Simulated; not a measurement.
# AlN: phonon dispersion

AlN, cubic, space group F4̄3m (No. 216), with a = 4.406 Å. The phonons were computed with PBE by linear response on a 4 × 4 × 4 mesh of wavevectors. The density of states is smoothed a little.

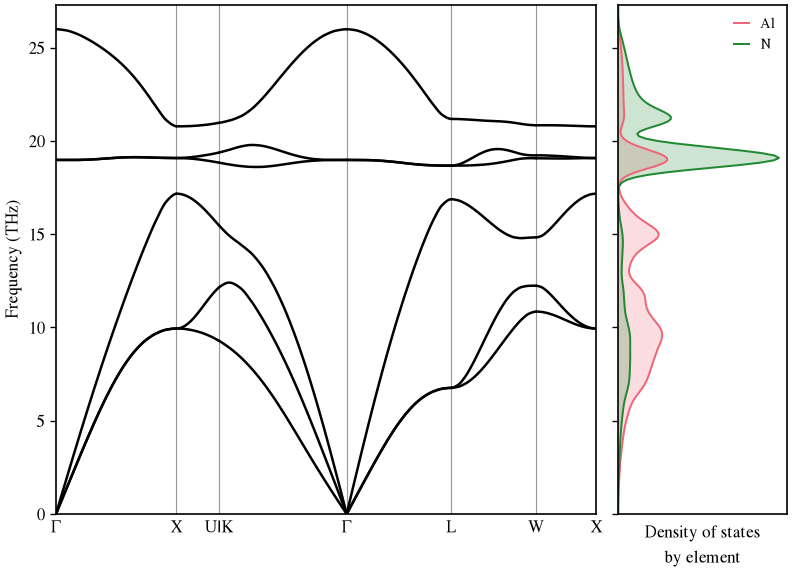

The top of the dispersion is 25.99 THz, reached at Γ. A gap from 17.17 to 18.61 THz parts the acoustic from the optical branches on these lines. Half of the modes lie below 17.18 THz, and the density of states is highest near 19.10 THz. Along Γ–X, for example, the two lowest branches coincide: they are the transverse acoustic pair, which reaches 9.94 THz at X. At 300 K the thermal energy kT corresponds to 6.25 THz; the harmonic heat capacity then reaches 62 % of the classical 3R per mole of atoms. The LO–TO splitting is included. It puts the highest mode at Γ, approached from X, at 25.99 THz; without it all modes there would lie at 18.98 THz or below.

This is not the usual form of AlN, which has the space group P6₃mc.

Measured cost: 26 s on 2 threads of Intel Xeon Platinum 8488C (Sapphire Rapids), shared host (DFPT phonons, PBE, AlN, 2 atoms, k-mesh 8×8×8, cutoff 420 eV, q-mesh 4×4×4).
